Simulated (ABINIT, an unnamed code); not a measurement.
# Excitons of Li2HN (R3m): kernels and approximations, part 2 of 3

How far does the k mesh set the exciton binding of Li2HN (R3m)?

ABINIT 10.8.3.22 (patched build) and the unnamed code; PBEsol and many-body steps on it, plane waves. Known limits of the many-body steps: not at the basis limit; coarse k mesh; bindings not settled in the k mesh.

So far. Step 5 (Excitons): The lowest state lies at 3.000 eV, 0.880 eV under the direct gap. Step 6 (Triplet (no exchange term)): The lowest triplet lies at 2.948 eV; without spin-orbit coupling triplets are dark, so no spectrum is read.

**7. Beyond Tamm-Dancoff**

Level of this step: Bethe-Salpeter equation on PBEsol with a scissors shift, plane waves, norm-conserving pseudopotentials (ABINIT).

File run.abi:

```
acell 3*1.0 Angstrom
rprim 
  1.801550854310 1.040125870694 3.032341226900
  -1.801550854310 1.040125870694 3.032341226900
  0.000000000000 -2.080251741389 3.032341226900
ntypat 3
znucl 3 1 7
natom 4
typat 1 1 2 3
xred 
  0.282210000000 0.282210000000 0.282210000000
  0.747246000000 0.747246000000 0.747246000000
  0.088517000000 0.088517000000 0.088517000000
  0.975026000000 0.975026000000 0.975026000000
pp_dirpath "pseudos"
pseudos "Li.upf, H.upf, N.upf"
ecut 36
ngkpt 4 4 4
nshiftk 1
shiftk 0 0 0
kptopt 1
chksymbreak 0
istwfk *1
occopt 1
irdwfk 1
optdriver 99
bs_calctype 1
mbpt_sciss 1.472 eV
bs_loband 5
nband 8
bs_exchange_term 1
bs_coulomb_term 11
bs_coupling 1
bs_algorithm 1
bs_freq_mesh 0 8 0.05 eV
zcut 0.15 eV
ecuteps 3.6
ecutwfn 18
inclvkb 2
irdscr 1
indata_prefix "in"
outdata_prefix "out"
tmpdata_prefix "tmp"
```

The run is started by

```sh
$ abinit run.abi > log
```

Numbers of over 12 decimals in the logs are rounded to 6 here.

The log of the run:

```text
.Version 10.8.3.22 of ABINIT. v10.8.2 released Aug 2026.

 Symmetries : space group R3 m (#160); Bravais hR (rhombohedral)
[... echo of the input left out ...]
== DATASET  1 ==================================================================
-   mpi_nproc: 1, omp_nthreads: -1 (-1 if OMP is not activated)

--- !DatasetInfo
iteration_state: {dtset: 1, }
dimensions: {natom: 4, nkpt: 13, mband: 8, nsppol: 1, nspinor: 1, nspden: 1, mpw: 875, }
cutoff_energies: {ecut:  18.0, pawecutdg:  -1.0, }
electrons: {nelect:   1.20000000E+01, charge:   0.00000000E+00, occopt:   1.00000000E+00, tsmear:   1.00000000E-02, }

 Exciton: Calculation of dielectric properties by solving the Bethe-Salpeter equation
 in frequency domain and reciprocal space on a transitions basis set.
 Based on a program developed by L. Reining, V. Olevano, F. Sottile,
 S. Albrecht, and G. Onida. Incorporated in ABINIT by M. Giantomassi.

.Using double precision arithmetic ; gwpc =  8

[... cell and pseudopotentials left out ...]
--------------------------------------------------------------------------------

 ==== K-mesh for the wavefunctions ====
 Number of points in the irreducible wedge :    13
[... list of points left out ...]
 Together with  6 symmetry operations and time-reversal symmetry
 yields    64 points in the full Brillouin Zone.

 ==== Q-mesh for the screening function ====
 Number of points in the irreducible wedge :    13
[... list of points left out ...]
 Together with  6 symmetry operations and time-reversal symmetry
 yields    64 points in the full Brillouin Zone.

 vcoul_init : cutoff-mode = AUXILIARY_FUNCTION
 q-points for optical limit:   1
     1)      0.000010    0.000020    0.000030
 setmesh: FFT mesh size selected  =    20x   20x   20
          total number of points  =         8000

[...]
q = (  0.887712  0.000000  0.000000) [r.l.u.]
 q = (  0.000000  0.887712  0.000000) [r.l.u.]
 q = (  0.000000  0.000000  0.887712) [r.l.u.]
 q = (  0.541833 -0.541833  0.000000) [r.l.u.]
 q = (  0.312827  0.312827 -0.625655) [r.l.u.]
 q = (  0.912005  0.912005  0.912005) [r.l.u.]
 Number of electrons calculated from density =   11.9893; Expected =   12.0000
 average of density, n =  0.052112
 r_s =    1.6608
 omega_plasma =   22.0203 [eV]

. Writing resonant excitonic Hamiltonian on file out_BSR; file size=   0.00 [Gb].
. Writing coupling excitonic Hamiltonian on file out_BSC; file size=   0.00 [Gb].
. Direct diagonalization of the full excitonic Hamiltonian, Matrix size= 512
. Using LAPACK sequential version to solve FHv = ev with H positive definite.
 First excitonic eigenvalue:    3.00 [eV].
 Last  excitonic eigenvalue:   10.25 [eV].

 GW  direct gap       3.88  0.00 [eV]
 EXC direct gap       3.00  0.00 [eV]
 EXC binding energy   0.88  0.00 [eV]

 Excitonic eigenvalues up to the GW energy gap [eV]
257 (  3.00  0.00)
258 (  3.00  0.00)

 Macroscopic dielectric function:
 omega [eV] <KS_RPA_nlf>  <GW_RPA_nlf>  <BSE>
   0.0000   2.8150   0.0000   2.3834   0.0000   2.7500   0.0000
   0.0500   2.8153   0.0016   2.3835   0.0006   2.7502   0.0013
   0.1000   2.8161   0.0031   2.3837   0.0011   2.7509   0.0027
[...]
0.4000   2.8318   0.0129   2.3893   0.0045   2.7643   0.0109
   0.4500   2.8364   0.0147   2.3909   0.0051   2.7681   0.0123

 Writing KS-RPA macroscopic dielectric function without local fields to file: out_RPA_NLF_MDF
 Writing GW-RPA macroscopic dielectric function without local fields to file: out_GW_NLF_MDF
 Writing EXC Macroscopic dielectric function to file: out_EXC_MDF

== END DATASET(S) ==============================================================
================================================================================

 -outvars: echo values of variables after computation  --------
           etotal      0.0000000000E+00
            nband           8
             nkpt          13
          spgroup         160
 [... the other variables as echoed above ...]

 Calculation completed.
```

Hardware: 1 MPI rank of Arm Neoverse V1, shared host.

This step gave:

```yaml
direct_gap_of_the_transition_levels: 3.880 eV
transitions_in_the_window: 256
lowest_state: 3 eV
binding_of_the_lowest_state_below_the_direct_gap: 0.8800 eV
coulomb_term_of_one_mesh_cell: 0.8652 eV
```

The binding is 1.0 times the screened Coulomb term of one mesh cell (0.87 eV), so it is not shown settled.

The lowest state lies at 3.000 eV, 0.880 eV under the direct gap.

The ε₂ has structure finer than the step of the table below, so its rows give means over 0.5 eV, whole bins alone (the curve runs from 0 to 7.95 eV). Peaks (eV: height): BSE 3.00: 3.43, 4.30: 4.71, 4.95: 4.35, 5.85: 4.18, 7.25: 2.86, 7.80: 2.34; no electron-hole interaction 3.90: 1.98, 5.80: 4.36, 6.65: 5.22; Kohn-Sham, no shift 2.40: 1.99, 4.35: 4.35, 5.20: 5.19, 6.85: 2.13.

Mean over the three Cartesian directions of q; broadening 0.15 eV; transition window only. Limits: finite bands, cutoff and mesh; coarse k mesh; exciton not shown settled in the k mesh. The ε₂ by photon energy; means over each step:

| photon energy (eV) | BSE | no electron-hole interaction | Kohn-Sham, no shift |
| --- | --- | --- | --- |
| 0.5 | 0.0130 | 0.00549 | 0.0156 |
| 1.0 | 0.0292 | 0.0116 | 0.0373 |
| 1.5 | 0.0553 | 0.0193 | 0.0841 |
| 2.0 | 0.114 | 0.0304 | 0.360 |
| 2.5 | 0.404 | 0.0496 | 1.22 |
| 3.0 | 2.16 | 0.0972 | 0.303 |
| 3.5 | 0.596 | 0.420 | 0.562 |
| 4.0 | 1.54 | 1.19 | 2.90 |
| 4.5 | 3.19 | 0.303 | 3.21 |
| 5.0 | 3.25 | 0.621 | 3.29 |
| 5.5 | 2.03 | 3.07 | 3.12 |
| 6.0 | 3.19 | 3.08 | 2.32 |
| 6.5 | 1.78 | 3.46 | 1.52 |
| 7.0 | 1.86 | 2.97 | 1.75 |
| 7.5 | 2.10 | 2.33 | 2.05 |

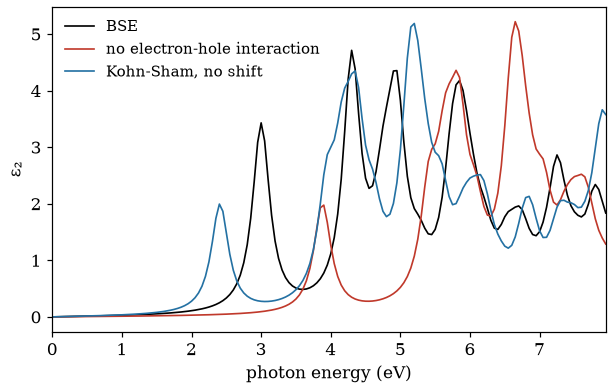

ε₂ against photon energy.

**8. RPA with local fields (no direct term)**

Changes to run.abi since step 7:

```diff
@@ -28,9 +28,9 @@
 mbpt_sciss 1.472 eV
-bs_loband 5
+bs_loband 4
 nband 8
 bs_exchange_term 1
-bs_coulomb_term 11
-bs_coupling 1
-bs_algorithm 1
-bs_freq_mesh 0 8 0.05 eV
+bs_coulomb_term 0
+bs_coupling 0
+bs_algorithm 2
+bs_freq_mesh 0 10 0.1 eV
 zcut 0.15 eV
@@ -40,2 +40,4 @@
 irdscr 1
+bs_haydock_niter 300
+bs_haydock_tol -0.02 0
 indata_prefix "in"
```

The run is started by

```sh
$ abinit run.abi > log
```

The log of the run:

```text
.Version 10.8.3.22 of ABINIT. v10.8.2 released Aug 2026.

 Symmetries : space group R3 m (#160); Bravais hR (rhombohedral)
[... echo of the input left out ...]
== DATASET  1 ==================================================================
-   mpi_nproc: 1, omp_nthreads: -1 (-1 if OMP is not activated)

--- !DatasetInfo
iteration_state: {dtset: 1, }
dimensions: {natom: 4, nkpt: 13, mband: 8, nsppol: 1, nspinor: 1, nspden: 1, mpw: 875, }
cutoff_energies: {ecut:  18.0, pawecutdg:  -1.0, }
[...]
0.1000   3.1707   0.0033   2.6863   0.0012   2.6265   0.0011
   0.2000   3.1740   0.0066   2.6875   0.0024   2.6276   0.0022
[...]
0.8000   3.2437   0.0301   2.7121   0.0101   2.6502   0.0093
   0.9000   3.2652   0.0352   2.7193   0.0115   2.6568   0.0106

== END DATASET(S) ==============================================================
================================================================================

 -outvars: echo values of variables after computation  --------
           etotal      0.0000000000E+00
            nband           8
             nkpt          13
          spgroup         160
 [... the other variables as echoed above ...]

 Calculation completed.
```

Hardware: 1 MPI rank.

This step gave:

| Property | Result |
| --- | --- |
| direct gap of the transition levels | 3.880 eV |
| transitions in the window | 384 |

**9. Dielectric constant by perturbation theory**

This step: unnamed code; DFT, PBEsol, linear response to an electric field, plane waves, PAW.

ε∞ sets how strongly the crystal screens. Perturbation theory gives it with local fields and without a sum over empty bands.

File input.yaml:

```yaml
crystal:
  lattice:
    - [1.8015508543, 1.0401258707, 3.0323412269]
    - [-1.8015508543, 1.0401258707, 3.0323412269]
    - [0.0, -2.0802517414, 3.0323412269]
  atoms:
    - { symbol: Li, position: [0.28221, 0.28221, 0.28221] }
    - { symbol: Li, position: [0.747246, 0.747246, 0.747246] }
    - { symbol: H, position: [0.088517, 0.088517, 0.088517] }
    - { symbol: "N", position: [0.975026, 0.975026, 0.975026] }
kpoints:
  mp_grid: { grid: [8, 8, 8] }
hamiltonian:
  xc: pbesol
scf:
  occupations: { method: fixed }
dielectric: {}
```

The run is started by

```sh
$ dft run input.yaml --threads 1 --pin off --max-ram 1382MiB --backend cpu --events-out ev --progress --plain --runs-dir out
```

The log of the run:

```text
Engine: dft, aarch64-unknown-linux-gnu
Pseudopotentials: kind: paw
Pseudopotential: Li, paw, valence charge 3, recommended cutoff 420 eV (normal), Li.paw
Pseudopotential: H, paw, valence charge 1, recommended cutoff 420 eV (normal), H.paw
Pseudopotential: N, paw, valence charge 5, recommended cutoff 420 eV (normal), N.paw
Functional definition: PBEsol
  exchange = pbesol_x
  correlation = pbesol_c
[...]
0.00000    0.88754   -0.00000
[...]
site 2:
[...]
-0.00000    0.00000   -0.43839
    site 3:
        -1.89437    0.00000    0.00000
        -0.00000   -1.89437    0.00000
         0.00000   -0.00000   -1.64079
  Z* charge neutrality: 1.396e-3 e pre-enforcement
  solved inside a basis spanned on kpoints, on 8×8×8 k-points, its susceptibility summed on 12×12×12: ε∞ is read to err by 9.9e-3, Z* by 9.2e-3 e (field_mesh: kpoints solves on kpoints); Z* is corrected for what the basis lacks
[key lines of the parts left out:]
SCF converged after 7 iterations
Free energy (F): -801.911089 eV
Fermi energy:    2.713735 eV
```

Run time: 35 s. Hardware: 1 thread; peak memory 0.45 GiB.

The field response gives a mean ε∞ of 3.70, which the model screening below takes as its input.

**10. Model screening**

This step: ABINIT 10.8.3.22 (patched build); Bethe-Salpeter equation on PBEsol with a scissors shift, plane waves, norm-conserving pseudopotentials.

Changes to run.abi since step 8:

```diff
@@ -31,3 +31,3 @@
 bs_exchange_term 1
-bs_coulomb_term 0
+bs_coulomb_term 21
 bs_coupling 0
@@ -39,3 +39,4 @@
 inclvkb 2
-irdscr 1
+mdf_epsinf 3.7
+irdden 1
 bs_haydock_niter 300
```

The run is started by

```sh
$ abinit run.abi > log
```

The log of the run:

```text
.Version 10.8.3.22 of ABINIT. v10.8.2 released Aug 2026.

 Symmetries : space group R3 m (#160); Bravais hR (rhombohedral)
[... echo of the input left out ...]
== DATASET  1 ==================================================================
-   mpi_nproc: 1, omp_nthreads: -1 (-1 if OMP is not activated)

--- !DatasetInfo
iteration_state: {dtset: 1, }
dimensions: {natom: 4, nkpt: 13, mband: 8, nsppol: 1, nspinor: 1, nspden: 1, mpw: 875, }
cutoff_energies: {ecut:  18.0, pawecutdg:  -1.0, }
[...]
0.1000   3.1707   0.0033   2.6863   0.0012   3.1237   0.0028
   0.2000   3.1740   0.0066   2.6875   0.0024   3.1265   0.0056
[...]
0.8000   3.2437   0.0301   2.7121   0.0101   3.1842   0.0243
   0.9000   3.2652   0.0352   2.7193   0.0115   3.2015   0.0280

== END DATASET(S) ==============================================================
================================================================================

 -outvars: echo values of variables after computation  --------
           etotal      0.0000000000E+00
            nband           8
             nkpt          13
          spgroup         160
 [... the other variables as echoed above ...]

 Calculation completed.
```

Numbers from this step:

- direct gap of the transition levels: 3.880 eV
- transitions in the window: 384
- Coulomb term of one mesh cell: 0.8519 eV

**11. Empty states on the mesh, 6×6×6 mesh, 22 bands**

This step: DFT, PBEsol, plane waves, norm-conserving pseudopotentials.

File run.abi:

```
acell 3*1.0 Angstrom
rprim 
  1.801550854310 1.040125870694 3.032341226900
  -1.801550854310 1.040125870694 3.032341226900
  0.000000000000 -2.080251741389 3.032341226900
ntypat 3
znucl 3 1 7
natom 4
typat 1 1 2 3
xred 
  0.282210000000 0.282210000000 0.282210000000
  0.747246000000 0.747246000000 0.747246000000
  0.088517000000 0.088517000000 0.088517000000
  0.975026000000 0.975026000000 0.975026000000
pp_dirpath "pseudos"
pseudos "Li.upf, H.upf, N.upf"
ecut 36
ngkpt 6 6 6
nshiftk 1
shiftk 0.11 0.21 0.31
kptopt 3
chksymbreak 0
iscf -2
irdden 1
istwfk *1
nband 22
nbdbuf 4
tolwfr 1e-09
nstep 60
prtvol 0
indata_prefix "in"
outdata_prefix "out"
tmpdata_prefix "tmp"
```

The run is started by

```sh
$ abinit run.abi > log
```

The log of the run:

```text
.Version 10.8.3.22 of ABINIT. v10.8.2 released Aug 2026.

 Symmetries : space group R3 m (#160); Bravais hR (rhombohedral)
[... echo of the input left out ...]
== DATASET  1 ==================================================================
-   mpi_nproc: 1, omp_nthreads: -1 (-1 if OMP is not activated)

--- !DatasetInfo
iteration_state: {dtset: 1, }
dimensions: {natom: 4, nkpt: 216, mband: 22, nsppol: 1, nspinor: 1, nspden: 1, mpw: 2396, }
cutoff_energies: {ecut:  36.0, pawecutdg:  -1.0, }
[...]
-1.57184   -1.55320   -0.46918   -0.07465    0.04789    0.04904    0.14038    0.29922
   0.36011    0.36033    0.51763    0.55925    0.58260    0.60598    0.62835    0.72621
   0.86014    0.88001    0.88387    0.90732    1.12152    1.31828
 prteigrs : prtvol=0 or 1, do not print more k-points.

== END DATASET(S) ==============================================================
================================================================================

 -outvars: echo values of variables after computation  --------
            nband          22
             nkpt         216
          spgroup         160
 [... the other variables as echoed above ...]

 Calculation completed.
```

This step gave:

```yaml
gap: 2.485 eV
k_of_the_valence_top: 0.0183, 0.035, 0.0517
k_of_the_conduction_bottom: 0.0183, 0.035, 0.0517
least_direct_gap: 2.485 eV
k_points_computed: 216
lowest_point_of_the_top_converged_band_above_the_valence_top: 21.81 eV
```

On this mesh the gap is 2.485 eV.

**12. Denser, shifted k mesh (6×6×6)**

This step: Bethe-Salpeter equation on PBEsol with a scissors shift, plane waves, norm-conserving pseudopotentials.

Changes to run.abi since step 11:

```diff
@@ -22,10 +22,23 @@
 chksymbreak 0
-iscf -2
+istwfk *1
+occopt 1
+irdwfk 1
+optdriver 99
+bs_calctype 1
+mbpt_sciss 1.472 eV
+bs_loband 4
+nband 8
+bs_exchange_term 1
+bs_coulomb_term 21
+bs_coupling 0
+bs_algorithm 2
+bs_freq_mesh 0 10 0.1 eV
+zcut 0.15 eV
+ecuteps 3
+ecutwfn 18
+inclvkb 2
+mdf_epsinf 3.7
 irdden 1
-istwfk *1
-nband 22
-nbdbuf 4
-tolwfr 1e-09
-nstep 60
-prtvol 0
+bs_haydock_niter 300
+bs_haydock_tol -0.02 0
 indata_prefix "in"
```

The run is started by

```sh
$ abinit run.abi > log
```

The log of the run:

```text
.Version 10.8.3.22 of ABINIT. v10.8.2 released Aug 2026.

 Symmetries : space group R3 m (#160); Bravais hR (rhombohedral)
[... echo of the input left out ...]
== DATASET  1 ==================================================================
-   mpi_nproc: 1, omp_nthreads: -1 (-1 if OMP is not activated)

--- !DatasetInfo
iteration_state: {dtset: 1, }
dimensions: {natom: 4, nkpt: 216, mband: 8, nsppol: 1, nspinor: 1, nspden: 1, mpw: 872, }
cutoff_energies: {ecut:  18.0, pawecutdg:  -1.0, }
[...]
0.1000   2.9375   0.0023   2.5320   0.0010   2.9546   0.0022
   0.2000   2.9398   0.0046   2.5330   0.0019   2.9568   0.0044
[...]
0.8000   2.9875   0.0201   2.5525   0.0080   3.0023   0.0189
   0.9000   3.0018   0.0232   2.5582   0.0091   3.0158   0.0217

== END DATASET(S) ==============================================================
================================================================================

 -outvars: echo values of variables after computation  --------
           etotal      0.0000000000E+00
            nband           8
             nkpt         216
          spgroup         160
 [... the other variables as echoed above ...]

 Calculation completed.
```

This step gave:

```
direct gap of the transition levels : 3.957 eV
transitions in the window           : 1296
Coulomb term of one mesh cell       : 0.5679 eV
```

**13. Empty states on the mesh, 8×8×8 mesh, 22 bands**

This step: DFT, PBEsol, plane waves, norm-conserving pseudopotentials.

Changes to run.abi since step 12:

```diff
@@ -17,3 +17,3 @@
 ecut 36
-ngkpt 6 6 6
+ngkpt 8 8 8
 nshiftk 1
@@ -22,23 +22,10 @@
 chksymbreak 0
+iscf -2
+irdden 1
 istwfk *1
-occopt 1
-irdwfk 1
-optdriver 99
-bs_calctype 1
-mbpt_sciss 1.472 eV
-bs_loband 4
-nband 8
-bs_exchange_term 1
-bs_coulomb_term 21
-bs_coupling 0
-bs_algorithm 2
-bs_freq_mesh 0 10 0.1 eV
-zcut 0.15 eV
-ecuteps 3
-ecutwfn 18
-inclvkb 2
-mdf_epsinf 3.7
-irdden 1
-bs_haydock_niter 300
-bs_haydock_tol -0.02 0
+nband 22
+nbdbuf 4
+tolwfr 1e-09
+nstep 60
+prtvol 0
 indata_prefix "in"
```

The run is started by

```sh
$ abinit run.abi > log
```

The log of the run:

```text
.Version 10.8.3.22 of ABINIT. v10.8.2 released Aug 2026.

 Symmetries : space group R3 m (#160); Bravais hR (rhombohedral)
[... echo of the input left out ...]
== DATASET  1 ==================================================================
-   mpi_nproc: 1, omp_nthreads: -1 (-1 if OMP is not activated)

--- !DatasetInfo
iteration_state: {dtset: 1, }
dimensions: {natom: 4, nkpt: 512, mband: 22, nsppol: 1, nspinor: 1, nspden: 1, mpw: 2396, }
cutoff_energies: {ecut:  36.0, pawecutdg:  -1.0, }
[...]
-1.57184   -1.55320   -0.46928   -0.07394    0.04854    0.04920    0.13931    0.29900
   0.35968    0.35981    0.51905    0.56597    0.58257    0.60364    0.61960    0.72689
   0.86028    0.88152    0.88401    0.90542    1.12136    1.33863
 prteigrs : prtvol=0 or 1, do not print more k-points.

== END DATASET(S) ==============================================================
================================================================================

 -outvars: echo values of variables after computation  --------
            nband          22
             nkpt         512
          spgroup         160
 [... the other variables as echoed above ...]

 Calculation completed.
```

Numbers from this step:

```yaml
gap: 2.452 eV
k_of_the_valence_top: 0.0138, 0.0263, 0.0388
k_of_the_conduction_bottom: 0.0138, 0.0263, 0.0388
least_direct_gap: 2.452 eV
k_points_computed: 512
lowest_point_of_the_top_converged_band_above_the_valence_top: 21.72 eV
```

On this mesh the gap is 2.452 eV.

(Continued in part 3 of 3.)

[Paths, hosts, dates, memory and timing lines, banners, echoed tables and standing remarks are left out of the program output.]

[Logs are printed without paths, hosts, clocks, repeated set-up lines and the standing remarks that a program may print on its own settings, such as how far it seeks lower states.]

[Runs of the session that timed out or met a known fault of the program may be left out.]

[Hosts, paths, dates, database ids (printed as entryN), source tags and the programs' standing remarks are cut or masked in the printed files.]

[G0W0 gaps are taken among the corrected bands and points alone; a level outside them can change the order at an edge.]

[Where the unnamed code stands beside ABINIT at settings called matched, ABINIT's density can come from a denser mesh and the files from another edition; pairs whose starting gaps differed by over 0.03 eV were left out, so agreement reads better than it is.]
